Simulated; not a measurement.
# Phonons of Si, coloured by their Grüneisen parameters

Si, cubic, space group Fd3̄m (No. 227), with a = 5.468 Å. Phonons computed with PBE in Quantum ESPRESSO and phonopy by finite displacements in a 3 × 3 × 3 supercell (a plane-wave cutoff of 544 eV and 6 × 6 × 6 k-points for the unit cell).

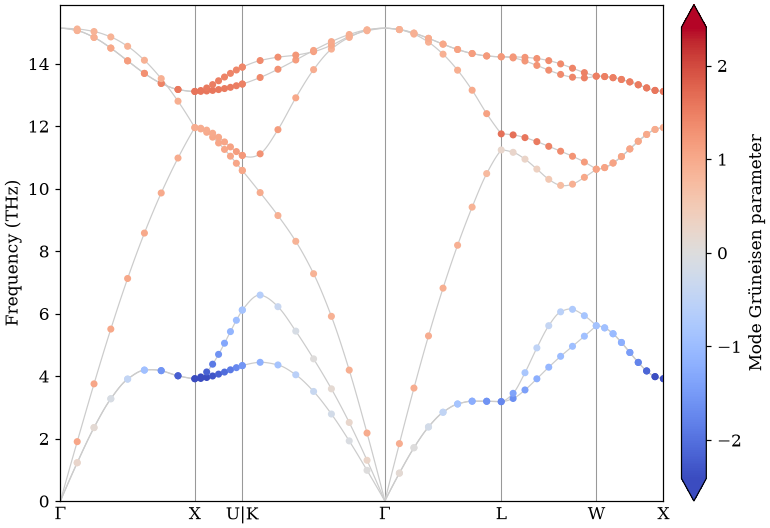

The Grüneisen parameter of a mode, −d ln ω / d ln V, tells how its frequency responds to a change of volume; here it comes from phonons at 98.5 and 101.5 % of the volume. Apart from Γ itself it runs on this path from −2.49 (at X, 3.92 THz) to 1.65 (at L, 11.75 THz). 29 % of the points are negative: these modes stiffen as the crystal expands, and where they dominate, at low temperature, they can make it contract on heating.

The crystal structure behind this run, an ordinary form of Si, was measured under non-ambient conditions.

Measured cost of this study's runs, whether or not they are used above (Quantum ESPRESSO's pw.x, PBE, Si, cutoff 40 Ry), all on 4 MPI ranks of Intel Xeon Platinum 8259CL at 2.50GHz (Skylake/Cascade Lake), shared host:

| run | atoms | k-mesh | supercell | runs | wall time |
| --- | --- | --- | --- | --- | --- |
| SCF | 2 | 6×6×6 | – | 1 | 2.7 s |
| cell relaxation | 2 | 10×10×10 | – | 1 | 15 s |
| SCF | 2 | 12×12×12 | – | 6 | 4.7 to 5.5 s each |
| SCF | 54 in the unit cell | 2×2×2 | 3×3×3 | 4 | 11 to 13 min each |
| SCF | 54 in the unit cell | 3×3×3 | 3×3×3 | 2 | 16 to 18 min each |

[This study's Quantum ESPRESSO runs used version 7.5.]
